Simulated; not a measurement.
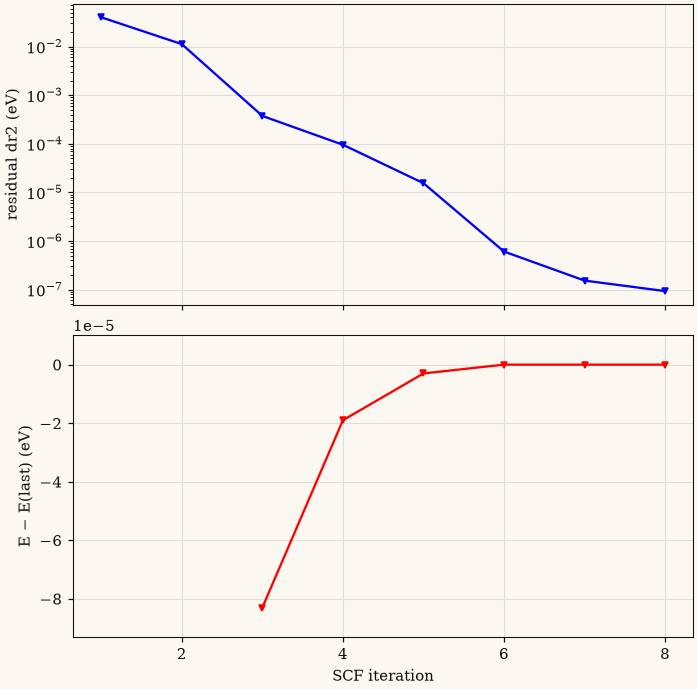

The plot shows the SCF iterations of a calculation: density residual dr2, Harris–Foulkes energy less its last value. The starting density is a sum of atomic densities corrected by a trained network. The first two energies lie far off the scale and aren't drawn.

Cu$_{4}$O (5 atoms in the cell), run with an electronic-structure code.

```
crystal:
  lattice:
    - [-2.5244580462, 2.5244580462, 2.5244580462]
    - [2.5244580462, -2.5244580462, 2.5244580462]
    - [2.5244580462, 2.5244580462, -2.5244580462]
  atoms:
    - { symbol: Cu, position: [0.0, 0.0, 0.5] }
    - { symbol: Cu, position: [0.0, 0.5, 0.0] }
    - { symbol: Cu, position: [0.5, 0.0, 0.0] }
    - { symbol: Cu, position: [0.5, 0.5, 0.5] }
    - { symbol: O, position: [0.0, 0.0, 0.0] }
basis:
  ecutwfc: 420
kpoints:
  mp_grid: { grid: [10, 9, 11] }
hamiltonian:
  xc: pbe
scf:
  occupations: { method: gaussian, width: 0.1 }
  max_iter: 75
output:
  forces: true
  eigenvalues: true
  stress: true
```

Launched with:
```bash
dft run input.yaml --threads 1 --pin off --max-ram 2560MiB --backend cpu --events-out ev --progress --plain --runs-dir out
```

Question: Was self-consistency reached?

Answer: The run converged; it took 8 iterations. The residual falls at every step.

Question: What is the residual at the start and at the end?

Answer: It starts near 0.04 and ends near 9 × 10⁻⁸ eV.

Question: Is anything amiss with this input?

Answer: The input holds an odd setting (a mesh that breaks the symmetry). The SCF closed; whether the result suffers can't be told from this run alone.

Cost: a run of the calculation behind this (5 atoms in its input) took 39 s of wall time on one thread of Intel Xeon 6975P-C (Granite Rapids), with a peak memory of 1.2 GiB. The host was shared with other jobs. The program was a development build.
